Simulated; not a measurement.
**Two runs on WS2**

System: WS2 (P1, 3 atoms in the cell).
Method of run A: DFT PBEsol, scalar-relativistic, plane waves, PAW, no spin polarisation.

The structure derives from a Materials Project entry. Text and figures count atoms from 1; the logs count them from 0 in places.

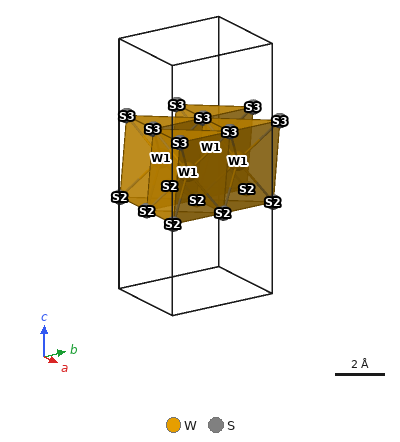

The input geometry (polyhedral view of the 2 × 2 repeat of the cell, with the vacuum cut short, seen slightly off an axis; polyhedra are completed across the faces of the cell; atoms are numbered from 1 in the order of the input). An atom can appear more than once, as a periodic image.

## Input file, run A
```yaml
crystal:
  lattice:
    - [3.1835163552, 0.0, 0.0]
    - [-1.5917581776, 2.7570060369, 0.0]
    - [0.0, 0.0, 16.95057789]
  atoms:
    - { symbol: W, position: [0.3333333333, 0.6666666667, 0.0] }
    - { symbol: S, position: [0.5615607133, 0.2563904353, 0.8903009784] }
    - { symbol: S, position: [0.6666666667, 0.3333333333, 0.09200051] }
basis:
  ecutwfc: 420
kpoints:
  mp_grid: { grid: [12, 12, 2] }
hamiltonian:
  xc: pbesol
scf:
  occupations: { method: gaussian, width: 0.05 }
output:
  forces: true
  stress: true
  eigenvalues: true
```

Launched with:
```bash
dft run input.yaml --threads 1 --pin off --max-ram 2560MiB --backend cpu --events-out ev --progress --plain --runs-dir out
```

Hardware: 1 thread of Intel Xeon @ 2.50GHz (Skylake/Cascade Lake), 189 GiB of memory available, shared host.

## Output, shortened to warnings, some set-up lines, iterations and results (run A)
```
Basis set: ecut = 420 eV, 2937 PW (Γ), exchange–correlation on 48×48×240 points (8 copies of the dense FFT grid, shifted against one another)
Symmetry: 1 space group operations
k-points: 148 of 288 (time reversal used)
Initial density: superposition of atomic densities (neutral atoms: chi_scale 0, normalization atom), corrected by the library's trained network
[...]
SCF iter   1: F=—  HF=-12028.159474 eV  |F-HF|=—  |Δ(HF+E_count)|=         —  Δρ=4.77e-3  dr2=6.55e-2  ethr=1.77e-3  ⟨swp⟩=9.0  Hψ=17489  notcnv=0
SCF iter   2: F=—  HF=-12028.210454 eV  |F-HF|=—  |Δ(HF+E_count)|=   5.10e-2  Δρ=8.35e-3  dr2=4.87e-1  ethr=2.52e-4  ⟨swp⟩=3.2  Hψ=6010  notcnv=0  recentre
SCF iter   3: F=—  HF=-12028.155934 eV  |F-HF|=—  |Δ(HF+E_count)|=   5.45e-2  Δρ=2.89e-3  dr2=2.39e-2  ethr=2.52e-4  ⟨swp⟩=3.0  Hψ=4728  notcnv=0
SCF iter   4: F=—  HF=-12028.156112 eV  |F-HF|=—  |Δ(HF+E_count)|=   1.78e-4  Δρ=1.72e-3  dr2=6.93e-3  ethr=9.17e-5  ⟨swp⟩=1.7  Hψ=3265  notcnv=0
SCF iter   5: F=—  HF=-12028.157156 eV  |F-HF|=—  |Δ(HF+E_count)|=   1.04e-3  Δρ=4.83e-4  dr2=1.54e-4  ethr=2.66e-5  ⟨swp⟩=2.0  Hψ=3616  notcnv=0
SCF iter   6: F=—  HF=-12028.157300 eV  |F-HF|=—  |Δ(HF+E_count)|=   1.44e-4  Δρ=1.66e-4  dr2=2.40e-5  ethr=5.91e-7  ⟨swp⟩=2.3  Hψ=4062  notcnv=0
SCF iter   7: F=—  HF=-12028.157280 eV  |F-HF|=—  |Δ(HF+E_count)|=   1.95e-5  Δρ=3.90e-5  dr2=3.16e-6  ethr=9.22e-8  ⟨swp⟩=2.4  Hψ=4116  notcnv=0
SCF iter   8: F=-12028.157280 eV  HF=-12028.157280 eV  |F-HF|=6.14e-8  |Δ(HF+E_count)|=   4.29e-7  Δρ=7.45e-6  dr2=9.45e-8  ethr=3.85e-10  ⟨swp⟩=7.0  Hψ=16586  notcnv=0
SCF 1 converged in 8 iterations: F = -12028.157280 eV  dr2 = 9.45e-8
SCF converged after 8 iterations
Free energy (F): -12028.157280 eV
Harris-Foulkes:  -12028.157280 eV  (|F-HF|=6.14e-8)
Internal energy: -12028.157280 eV  (E = F + TS)
E sigma→0 (E₀):  -12028.157280 eV
Fermi energy:    0.943334 eV
--- Per-component energies (eV) ---
  E_band       = -461.722873
  E_kinetic    = 658.376042
  E_local      = -11888.139772  (includes V_loc(G=0)·N_el)
  E_nonlocal   = 60.185956
  E_hartree    = 5627.575720
  E_xc         = -455.143124
  E_vxc        = -410.319995  (∫ρ·V_xc dr)
  E_paw        = -9604.043218  (= ΣΔE_a)
  E_vpaw       = -136.950245  (= ΣTr[D̂ρ^β])
  E_aug_tail   = -0.000059  (compensation charges beyond the density's cutoff)
  E_ewald      = 3572.685484
  E_core_change = 0.345691  (= ΣΔE_core)
  E_smearing   = -0.000000  (= −TS)
  E_closure    = 0.000000  (closes the sum)
  Σ components = -12028.157280   (vs F -12028.157280, Δ=0.00e0)
--- Forces (eV/Å), atoms counted from 1 ---
  atom   1  W     -0.97066208    -1.04562303    -2.80859960
  atom   2  S      0.83314322     0.99172166     3.36123759
  atom   3  S      0.13750776     0.05389010    -0.55261838
  max |Σ_I F_I| component: 1.96e-5 eV/Å
--- Stress (GPa, compression-positive) ---
       -3.137924       0.194394      -1.437435
        0.194394      -3.562669      -1.895419
       -1.437435      -1.895419      -7.658931
  P = ⅓ Tr σ = -4.7865 GPa (-47.865 kbar)
```

The input of run B differs as follows (lines with − go, lines with + come):
```diff
-    - { symbol: S, position: [0.5615607133, 0.2563904353, 0.8903009784] }
+    - { symbol: S, position: [0.77177262, 0.4102762314, 0.90799949] }
```

Predict how the results change.

With the same functional and potentials, run B lies 127.7 meV per atom lower. The gap on the mesh goes from 1.27 to 1.71 eV. The pressure goes from −4.79 to 0.18 GPa. The largest force goes from 3.602 to 3.661 eV/Å. The number of SCF iterations is the same.

## Output, shortened to warnings, some set-up lines, iterations and results (run B)
```
Basis set: ecut = 420 eV, 2937 PW (Γ), exchange–correlation on 48×48×240 points (8 copies of the dense FFT grid, shifted against one another)
Symmetry: 1 space group operations
k-points: 148 of 288 (time reversal used)
Initial density: superposition of atomic densities (neutral atoms: chi_scale 0, normalization atom), corrected by the library's trained network
[...]
SCF iter   1: F=—  HF=-12028.551418 eV  |F-HF|=—  |Δ(HF+E_count)|=         —  Δρ=5.51e-3  dr2=1.14e-1  ethr=1.77e-3  ⟨swp⟩=9.5  Hψ=18452  notcnv=0
SCF iter   2: F=—  HF=-12028.604744 eV  |F-HF|=—  |Δ(HF+E_count)|=   5.33e-2  Δρ=8.35e-3  dr2=4.36e-1  ethr=4.40e-4  ⟨swp⟩=3.3  Hψ=6175  notcnv=0  recentre
SCF iter   3: F=—  HF=-12028.537675 eV  |F-HF|=—  |Δ(HF+E_count)|=   6.71e-2  Δρ=2.12e-3  dr2=8.33e-3  ethr=4.40e-4  ⟨swp⟩=3.0  Hψ=4713  notcnv=0
SCF iter   4: F=—  HF=-12028.540526 eV  |F-HF|=—  |Δ(HF+E_count)|=   2.85e-3  Δρ=1.40e-3  dr2=1.13e-2  ethr=3.20e-5  ⟨swp⟩=2.5  Hψ=4719  notcnv=0
SCF iter   5: F=—  HF=-12028.540444 eV  |F-HF|=—  |Δ(HF+E_count)|=   8.11e-5  Δρ=3.40e-4  dr2=8.87e-5  ethr=3.20e-5  ⟨swp⟩=2.0  Hψ=2912  notcnv=0
SCF iter   6: F=—  HF=-12028.540507 eV  |F-HF|=—  |Δ(HF+E_count)|=   6.26e-5  Δρ=1.17e-4  dr2=9.95e-6  ethr=3.41e-7  ⟨swp⟩=2.7  Hψ=4638  notcnv=0
SCF iter   7: F=—  HF=-12028.540518 eV  |F-HF|=—  |Δ(HF+E_count)|=   1.13e-5  Δρ=1.99e-5  dr2=9.47e-7  ethr=3.83e-8  ⟨swp⟩=2.4  Hψ=4481  notcnv=0
SCF iter   8: F=-12028.540518 eV  HF=-12028.540518 eV  |F-HF|=2.98e-8  |Δ(HF+E_count)|=   5.96e-8  Δρ=6.83e-6  dr2=8.55e-8  ethr=3.85e-10  ⟨swp⟩=6.4  Hψ=16266  notcnv=0
SCF 1 converged in 8 iterations: F = -12028.540518 eV  dr2 = 8.55e-8
SCF converged after 8 iterations
Free energy (F): -12028.540518 eV
Harris-Foulkes:  -12028.540518 eV  (|F-HF|=2.98e-8)
Internal energy: -12028.540518 eV  (E = F + TS)
E sigma→0 (E₀):  -12028.540518 eV
Fermi energy:    1.171023 eV
--- Per-component energies (eV) ---
  E_band       = -467.546867
  E_kinetic    = 666.479686
  E_local      = -12416.048454  (includes V_loc(G=0)·N_el)
  E_nonlocal   = 60.586806
  E_hartree    = 5886.595500
  E_xc         = -458.199870
  E_vxc        = -414.277268  (∫ρ·V_xc dr)
  E_paw        = -9604.598927  (= ΣΔE_a)
  E_vpaw       = -137.481677  (= ΣTr[D̂ρ^β])
  E_aug_tail   = -0.000059  (compensation charges beyond the density's cutoff)
  E_ewald      = 3836.299111
  E_core_change = 0.345691  (= ΣΔE_core)
  E_smearing   = -0.000000  (= −TS)
  E_closure    = -0.000000  (closes the sum)
  Σ components = -12028.540518   (vs F -12028.540518, Δ=0.00e0)
--- Forces (eV/Å), atoms counted from 1 ---
  atom   1  W      2.65864725     2.18549985     1.24866171
  atom   2  S     -2.72962704    -2.12653546    -1.14870162
  atom   3  S      0.07097347    -0.05897365    -0.09999673
  max |Σ_I F_I| component: 3.66e-5 eV/Å
--- Stress (GPa, compression-positive) ---
        0.200499       0.770554       4.703331
        0.770554      -1.424302       3.472273
        4.703330       3.472273       1.761117
  P = ⅓ Tr σ = 0.1791 GPa (1.791 kbar)
```

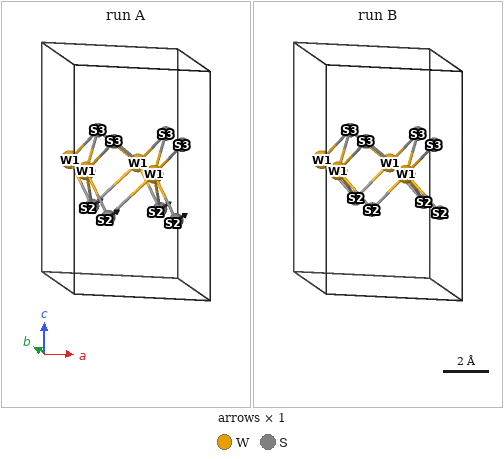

The two input geometries at one scale (ball-and-stick view of the 2 × 2 repeat of the cell, with the vacuum cut short, seen slightly off an axis). The black arrows on the first give the shifts of the atoms relative to the cell, at true length. The largest move is that of S2, 0.67 Å. W stays in place. The cell doesn't change. Among the contacts that change: W1–S2 2.827 → 2.199 Å.

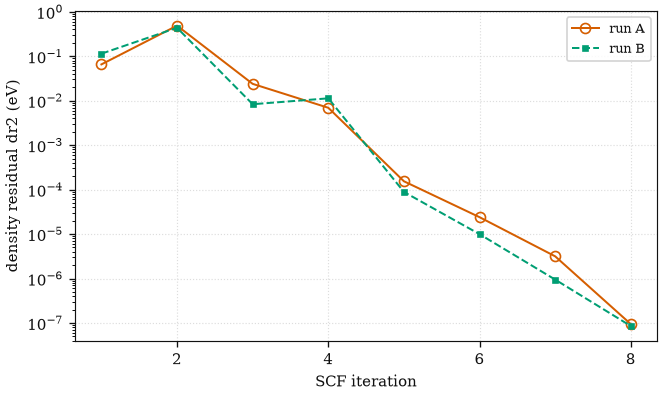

Convergence of the two runs: density residual dr2 against the SCF iteration. Run A takes 8 iterations in all, and run B takes 8.

## The two runs side by side

```tsv
quantity	run A	run B
outcome	converged	converged
free energy per atom (eV)	−4009.3858	−4009.5135
gap on the mesh (eV)	1.27	1.71
pressure (GPa)	−4.79	0.18
largest force (eV/Å)	3.602	3.661
SCF iterations	8	8
irreducible k-points	148	148
plane waves at Γ	2937	2937
wall time (shared host)	83 s	70 s
```

For both runs: Spin–orbit coupling is left out, which matters for W.
